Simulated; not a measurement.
**Nudged elastic band of W8C9F3 (part 1 of 3)**

W8C9F3 (slab, 20 atoms in the cell), computed with DFT PBEsol, scalar-relativistic, plane waves, PAW, PAW set soft_1, no spin polarisation.

The structure derives from an entry of the Crystallography Open Database. One setting was made poor on purpose. The input holds or restrains some coordinates. It belongs to a series of runs on one base structure; here: band between the two ends.

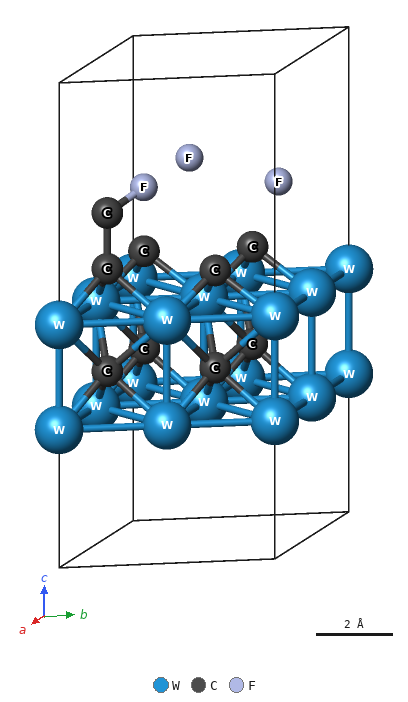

**Figure 1.** The starting structure (ball-and-stick view of the cell of the calculation, with the vacuum cut short, seen slightly off an axis). An atom can appear more than once, as a periodic image.

**Key numbers**

```csv
quantity,value
outcome,converged under the restraints of the input
"highest image above the start",3.322 eV
"highest image above the end",3.322 eV
electrons treated,169
hardware,"4 threads of Arm Neoverse V1, 24 GiB of memory available, shared host"
wall time,19 min (CPU time 56 min)
peak memory,2.4 GiB
```

The program warns: the PAW datasets were made with another functional. A deliberately poor setting: stiff spring. Spin–orbit coupling is left out, which matters for W. The cell holds an odd number of electrons but the run has no spin polarisation. Whether the highest image is a saddle point, and of what order, was not checked.

**Input file**
```yaml
crystal:
  lattice:
    - [5.77632, 0.0, 0.0]
    - [-2.88816, 5.00244, 0.0]
    - [0.0, 0.0, 16.23846]
  atoms:
    - { symbol: W, position: [0.0, 0.0, 0.0615822] }
    - { symbol: C, position: [0.33335434, 0.16671419, 0.1421092] }
    - { symbol: W, position: [-0.0002873, 0.00028182, 0.23625811] }
    - { symbol: C, position: [0.33223587, 0.16443218, 0.30417619] }
    - { symbol: W, position: [0.0, 0.5, 0.0615822] }
    - { symbol: C, position: [0.33336031, 0.66664593, 0.14210961] }
    - { symbol: W, position: [-0.00028061, 0.49942265, 0.23625988] }
    - { symbol: C, position: [0.3322092, 0.66776455, 0.30417742] }
    - { symbol: W, position: [0.5, 0.0, 0.0615822] }
    - { symbol: C, position: [0.83333397, 0.16666633, 0.14339498] }
    - { symbol: W, position: [0.50057936, 0.00028858, 0.23625942] }
    - { symbol: C, position: [0.83334237, 0.1666613, 0.31427505] }
    - { symbol: W, position: [0.5, 0.5, 0.0615822] }
    - { symbol: C, position: [0.83328541, 0.6666371, 0.14210843] }
    - { symbol: W, position: [0.50000523, 0.49999933, 0.23550905] }
    - { symbol: C, position: [0.83557079, 0.66779807, 0.30417612] }
    - { symbol: C, position: [-0.16664091, 0.16665822, 0.40729455] }
    - { symbol: F, position: [-0.2934402, -0.08323353, 0.43853414] }
    - { symbol: F, position: [0.08325978, 0.28974555, 0.4385283] }
    - { symbol: F, position: [-0.28972301, 0.29346817, 0.43853455] }
basis:
  ecutwfc: 420.0
kpoints:
  mp_grid: { grid: [3, 3, 1] }
hamiltonian:
  xc: pbesol
  pseudopotentials: { kind: paw, paw: { folder: soft_1 } }
scf:
  occupations: { method: fermi_dirac, width: 0.15 }
  lower_state_search: "off"
  max_iter: 71
neb:
  images: 3
  f_tol: 0.05
  max_iterations: 50
  order_check: false
  spring: 50.0
  optimiser: fire
  constraints: [{ sites: [0, 4, 8, 12] }]
  final_atoms:
    - { symbol: W, position: [0.0, 0.0, 0.0615822] }
    - { symbol: C, position: [0.3332854, 0.16663709, 0.14210843] }
    - { symbol: W, position: [5.22e-06, -6.8e-07, 0.23550905] }
    - { symbol: C, position: [0.33557078, 0.16779806, 0.30417612] }
    - { symbol: W, position: [0.0, 0.5, 0.0615822] }
    - { symbol: C, position: [0.33333396, 0.66666632, 0.14339498] }
    - { symbol: W, position: [0.00057935, 0.50028857, 0.23625942] }
    - { symbol: C, position: [0.33334236, 0.66666129, 0.31427505] }
    - { symbol: W, position: [0.5, 0.0, 0.0615822] }
    - { symbol: C, position: [0.8333603, 0.16664592, 0.14210961] }
    - { symbol: W, position: [0.49971938, -0.00057736, 0.23625988] }
    - { symbol: C, position: [0.83220919, 0.16776454, 0.30417742] }
    - { symbol: W, position: [0.5, 0.5, 0.0615822] }
    - { symbol: C, position: [0.83335433, 0.66671418, 0.1421092] }
    - { symbol: W, position: [0.49971269, 0.50028181, 0.23625811] }
    - { symbol: C, position: [0.83223586, 0.66443217, 0.30417619] }
    - { symbol: C, position: [0.33335908, 0.66665821, 0.40729455] }
    - { symbol: F, position: [0.20655979, 0.41676646, 0.43853414] }
    - { symbol: F, position: [0.58325977, 0.78974554, 0.4385283] }
    - { symbol: F, position: [0.21027698, 0.79346816, 0.43853455] }
```

Command:
```bash
dft run input.yaml --threads 4 --pin off --max-ram 10240MiB --backend cpu --events-out ev --progress --plain --runs-dir out
```

**Output**
```
Warning: neb: disabling space-group detection — the band's intermediate images generally break the endpoint symmetry, so no spatial operation reduces the k-mesh or symmetrises the density, except that a semilocal band can use its path's symmetry ahead of convergence; time reversal is kept, so that k and −k are solved as one point where they differ and the mesh holds both, and exact exchange and, on two spinor components, a DFT+U term hold to it where the run has them: on two components no moment then forms, and a state that bears one, which a typed moment (crystal.atoms[].spin; refused beside efield: under a hybrid functional) reaches, can lie lower, under hf by electronvolts; crystal.symmetry.detect: false (a key that needs symmetry detection or time reversal refuses this as the deck is read) with time_reversal: false beside it drops time reversal too
Warning: [file] the record states the generating functional pbe (its physics header spells it `PBE`), which answers neither for hamiltonian.xc's functional nor for the pbesol family's — results may be inconsistent (PPs are generated against a specific XC)
Warning: [file] the record states the generating functional pbe (its physics header spells it `PBE`), which answers neither for hamiltonian.xc's functional nor for the pbesol family's — results may be inconsistent (PPs are generated against a specific XC)
Warning: [file] the record states the generating functional pbe (its physics header spells it `PBE`), which answers neither for hamiltonian.xc's functional nor for the pbesol family's — results may be inconsistent (PPs are generated against a specific XC)
band count auto-derived: 114 (N_el = 169.0; filled up to band 85; 105 by the electrons, moments and atoms)
Engine: dft, aarch64-unknown-linux-gnu
Pseudopotentials: kind: paw
Pseudopotential: W, paw, valence charge 14, recommended cutoff 420 eV (normal), [file]
Pseudopotential: C, paw, valence charge 4, recommended cutoff 420 eV (normal), [file]
Pseudopotential: F, paw, valence charge 7, recommended cutoff 420 eV (normal), [file]
Functional definition: PBEsol
  exchange = pbesol_x
  correlation = pbesol_c
parallel-image band execution: 3 concurrent image workers
NEB image 0
Crystal: 20 atoms, lattice volume = 469.222 Å³
Basis set: ecut = 420 eV, 9187 PW (Γ), exchange–correlation on 80×80×240 points (8 copies of the dense FFT grid, shifted against one another)
Bands: 114, of which v1, the nominal top of the filled ones, is band 85 counted from 1 (84 counted from 0)
Symmetry: 1 space group operations
k-points: 5 of 9 (time reversal used)
Non-local potential: W, projectors of the file, l = 0: 3, l = 1: 2, l = 2: 2, l = 3: 1
Non-local potential: C, projectors of the file, l = 0: 2, l = 1: 2, l = 2: 1
Non-local potential: F, projectors of the file, l = 0: 2, l = 1: 2, l = 2: 1
PAW form: soft (Blöchl's): semilocal exchange-correlation on the pseudo side does not see the compensation charge
PAW frozen core: W, regenerated for the run's functional, and the local potential with it (the file was generated under x = pbe(κ = 0.804, μ = 0.2195149727645171), c = pbe(β = 0.06672455060314922))
PAW frozen core: C, regenerated for the run's functional, and the local potential with it (the file was generated under x = pbe(κ = 0.804, μ = 0.2195149727645171), c = pbe(β = 0.06672455060314922))
PAW frozen core: F, regenerated for the run's functional, and the local potential with it (the file was generated under x = pbe(κ = 0.804, μ = 0.2195149727645171), c = pbe(β = 0.06672455060314922))
PAW one-centre angular grid: W, 590 points (default); XC on 64 Gauss nodes
PAW one-centre angular grid: C, 110 points (default); XC on 64 Gauss nodes
PAW one-centre angular grid: F, 110 points (default); XC on 64 Gauss nodes
Initial density: superposition of atomic densities (neutral atoms: chi_scale 0, normalization atom)
Initial wavefunctions: pseudopotential atomic-orbital guess
Functional: x = pbesol(κ = 0.804, μ = 0.12345679012345678), c = pbesol(β = 0.046)
SCF iter   1: F=—  HF=-86682.322960 eV  |F-HF|=—  |Δ(HF+E_count)|=         —  Δρ=9.54e-2  dr2=1.43e2  ethr=3.10e-3  ⟨swp⟩=7.0  Hψ=2817  notcnv=0  defer=7
preconditioner: auto → LDOS  [metal: Δε(μ)=0.075 eV  Ē_g=9.685 eV  σ=0.150 eV  W_gap=0.12  n_scr=82 (ndim 8)  ℏωp=17.1 eV  f_vac=0.466  D(μ)=11.64/eV (n_scr^D=64)  β→1.0]
SCF iter   2: F=—  HF=-86674.569416 eV  |F-HF|=—  |Δ(HF+E_count)|=    7.75e0  Δρ=7.53e-2  dr2=2.88e1  ethr=3.10e-3  ⟨swp⟩=4.2  Hψ=1673  notcnv=0  defer=25
SCF iter   3: F=—  HF=-86668.535065 eV  |F-HF|=—  |Δ(HF+E_count)|=    6.03e0  Δρ=2.59e-2  dr2=5.47e0  ethr=3.10e-3  ⟨swp⟩=3.4  Hψ=1490  notcnv=0  defer=46
SCF iter   4: F=—  HF=-86667.620589 eV  |F-HF|=—  |Δ(HF+E_count)|=   9.14e-1  Δρ=5.72e-3  dr2=2.03e-1  ethr=3.10e-3  ⟨swp⟩=2.4  Hψ=1026  notcnv=0  defer=46
SCF iter   5: F=—  HF=-86667.606736 eV  |F-HF|=—  |Δ(HF+E_count)|=   1.39e-2  Δρ=2.95e-3  dr2=3.95e-2  ethr=1.20e-4  ⟨swp⟩=3.0  Hψ=810  notcnv=0  defer=42
SCF iter   6: F=—  HF=-86667.604322 eV  |F-HF|=—  |Δ(HF+E_count)|=   2.41e-3  Δρ=7.63e-4  dr2=3.04e-3  ethr=2.34e-5  ⟨swp⟩=2.8  Hψ=925  notcnv=0  defer=42
SCF iter   7: F=—  HF=-86667.603988 eV  |F-HF|=—  |Δ(HF+E_count)|=   3.34e-4  Δρ=2.21e-4  dr2=5.47e-4  ethr=1.80e-6  ⟨swp⟩=2.2  Hψ=790  notcnv=0  defer=42
SCF iter   8: F=—  HF=-86667.603986 eV  |F-HF|=—  |Δ(HF+E_count)|=   1.88e-6  Δρ=9.39e-5  dr2=8.24e-5  ethr=3.24e-7  ⟨swp⟩=2.2  Hψ=762  notcnv=0  defer=42
SCF iter   9: F=—  HF=-86667.604159 eV  |F-HF|=—  |Δ(HF+E_count)|=   1.73e-4  Δρ=2.66e-5  dr2=5.95e-6  ethr=4.87e-8  ⟨swp⟩=2.6  Hψ=794  notcnv=0  defer=42
SCF iter  10: F=—  HF=-86667.604159 eV  |F-HF|=—  |Δ(HF+E_count)|=   7.88e-7  Δρ=9.30e-6  dr2=2.41e-7  ethr=3.52e-9  ⟨swp⟩=2.0  Hψ=739  notcnv=0  defer=42
SCF iter  11: F=-86667.604160 eV  HF=-86667.604160 eV  |F-HF|=2.27e-8  |Δ(HF+E_count)|=   2.11e-7  Δρ=2.61e-6  dr2=4.20e-8  ethr=5.92e-11  ⟨swp⟩=5.0  Hψ=2054  notcnv=0
SCF 1 converged in 11 iterations: F = -86667.604160 eV  dr2 = 4.20e-8
  greatest PAW one-centre occupation: 0.999 electrons in one spin orbital (limit 2), on the W atom at site 2 (counted from 0), in its partial waves of l = 0
NSCF: frozen V_eff on 5 k-points
NEB image 4
SCF iter   1: F=—  HF=-86682.322184 eV  |F-HF|=—  |Δ(HF+E_count)|=         —  Δρ=9.54e-2  dr2=1.43e2  ethr=3.10e-3  ⟨swp⟩=7.0  Hψ=2810  notcnv=0  defer=7
SCF iter   2: F=—  HF=-86674.569711 eV  |F-HF|=—  |Δ(HF+E_count)|=    7.75e0  Δρ=7.53e-2  dr2=2.88e1  ethr=3.10e-3  ⟨swp⟩=4.2  Hψ=1673  notcnv=0  defer=25
SCF iter   3: F=—  HF=-86668.534925 eV  |F-HF|=—  |Δ(HF+E_count)|=    6.03e0  Δρ=2.59e-2  dr2=5.47e0  ethr=3.10e-3  ⟨swp⟩=3.4  Hψ=1490  notcnv=0  defer=46
SCF iter   4: F=—  HF=-86667.620615 eV  |F-HF|=—  |Δ(HF+E_count)|=   9.14e-1  Δρ=5.72e-3  dr2=2.03e-1  ethr=3.10e-3  ⟨swp⟩=2.4  Hψ=1026  notcnv=0  defer=46
SCF iter   5: F=—  HF=-86667.606758 eV  |F-HF|=—  |Δ(HF+E_count)|=   1.39e-2  Δρ=2.95e-3  dr2=3.95e-2  ethr=1.20e-4  ⟨swp⟩=3.0  Hψ=810  notcnv=0  defer=42
SCF iter   6: F=—  HF=-86667.604315 eV  |F-HF|=—  |Δ(HF+E_count)|=   2.44e-3  Δρ=7.63e-4  dr2=3.04e-3  ethr=2.34e-5  ⟨swp⟩=2.8  Hψ=925  notcnv=0  defer=42
SCF iter   7: F=—  HF=-86667.603969 eV  |F-HF|=—  |Δ(HF+E_count)|=   3.46e-4  Δρ=2.21e-4  dr2=5.47e-4  ethr=1.80e-6  ⟨swp⟩=2.2  Hψ=791  notcnv=0  defer=42
SCF iter   8: F=—  HF=-86667.603965 eV  |F-HF|=—  |Δ(HF+E_count)|=   4.08e-6  Δρ=9.39e-5  dr2=8.23e-5  ethr=3.24e-7  ⟨swp⟩=2.2  Hψ=762  notcnv=0  defer=42
SCF iter   9: F=—  HF=-86667.604159 eV  |F-HF|=—  |Δ(HF+E_count)|=   1.94e-4  Δρ=2.67e-5  dr2=5.95e-6  ethr=4.87e-8  ⟨swp⟩=2.6  Hψ=794  notcnv=0  defer=42
SCF iter  10: F=—  HF=-86667.604159 eV  |F-HF|=—  |Δ(HF+E_count)|=   7.87e-7  Δρ=9.30e-6  dr2=2.41e-7  ethr=3.52e-9  ⟨swp⟩=2.0  Hψ=739  notcnv=0  defer=42
[...]
  greatest PAW one-centre occupation: 0.999 electrons in one spin orbital (limit 2), on the W atom at site 14 (counted from 0), in its partial waves of l = 0
NSCF: frozen V_eff on 5 k-points
NEB end point (image 0): max|allowed force component| = 2.646e-3 eV/Å (the criterion of neb.relax_end_points is 1.000e-2)
NEB end point (image 4): max|allowed force component| = 2.646e-3 eV/Å (the criterion of neb.relax_end_points is 1.000e-2)
NEB image 1
preconditioner: auto → LDOS  [metal: Δε(μ)=0.057 eV  Ē_g=9.613 eV  σ=0.150 eV  W_gap=0.10  n_scr=82 (ndim 8)  ℏωp=17.1 eV  f_vac=0.466  D(μ)=11.71/eV (n_scr^D=64)  β→1.0]
NEB image 2
preconditioner: auto → LDOS  [metal: Δε(μ)=0.061 eV  Ē_g=9.508 eV  σ=0.150 eV  W_gap=0.10  n_scr=82 (ndim 8)  ℏωp=17.1 eV  f_vac=0.466  D(μ)=12.65/eV (n_scr^D=70)  β→1.0]
NEB image 3
preconditioner: auto → LDOS  [metal: Δε(μ)=0.058 eV  Ē_g=9.613 eV  σ=0.150 eV  W_gap=0.10  n_scr=82 (ndim 8)  ℏωp=17.1 eV  f_vac=0.466  D(μ)=11.71/eV (n_scr^D=64)  β→1.0]
NEB iter   1: max|band force component| = 2.933e0 eV/Å  barrier→ = 3.8343 eV  barrier← = 3.8343 eV  Δτ_max = 0.0506 Å  (56 SCF iters)
NEB image 1
Initial density: handed on by an earlier stage of this run
Initial wavefunctions: those handed on with the density
preconditioner: auto → LDOS  [insulator: Δε(μ)=0.447 eV  Ē_g=8.979 eV  σ=0.150 eV  W_gap=0.63  n_scr=82 (ndim 8)  ℏωp=17.1 eV  f_vac=0.478  D(μ)=3.53/eV (n_scr^D=6)  ε∞_Penn≈4.6  β→1.0]
  greatest PAW one-centre occupation: 0.999 electrons in one spin orbital (limit 2), on the W atom at site 6 (counted from 0), in its partial waves of l = 0
NEB image 2
preconditioner: auto → LDOS  [metal: Δε(μ)=0.171 eV  Ē_g=8.956 eV  σ=0.150 eV  W_gap=0.27  n_scr=82 (ndim 8)  ℏωp=17.1 eV  f_vac=0.479  D(μ)=5.72/eV (n_scr^D=36)  β→1.0]
NEB image 3
preconditioner: auto → LDOS  [insulator: Δε(μ)=0.448 eV  Ē_g=8.979 eV  σ=0.150 eV  W_gap=0.63  n_scr=82 (ndim 8)  ℏωp=17.1 eV  f_vac=0.478  D(μ)=3.52/eV (n_scr^D=6)  ε∞_Penn≈4.6  β→1.0]
NEB iter   2: max|band force component| = 2.189e0 eV/Å  barrier→ = 3.7217 eV  barrier← = 3.7217 eV  Δτ_max = 0.0892 Å  (22 SCF iters)
[... from here on the SCF iterations and repeated set-up lines of each step are left out, up to the last step ...]
NEB image 1
NEB image 2
NEB image 3
NEB iter   3: max|band force component| = 1.411e0 eV/Å  barrier→ = 3.6475 eV  barrier← = 3.6475 eV  Δτ_max = 0.0992 Å  (25 SCF iters)
NEB image 1
NEB image 2
NEB image 3
NEB iter   4: max|band force component| = 1.194e0 eV/Å  barrier→ = 3.5828 eV  barrier← = 3.5828 eV  Δτ_max = 0.0058 Å  (25 SCF iters)
NEB image 1
NEB image 2
NEB image 3
NEB iter   5: max|band force component| = 1.044e0 eV/Å  barrier→ = 3.5718 eV  barrier← = 3.5718 eV  Δτ_max = 0.0110 Å  (19 SCF iters)
NEB image 1
NEB image 2
NEB image 3
```
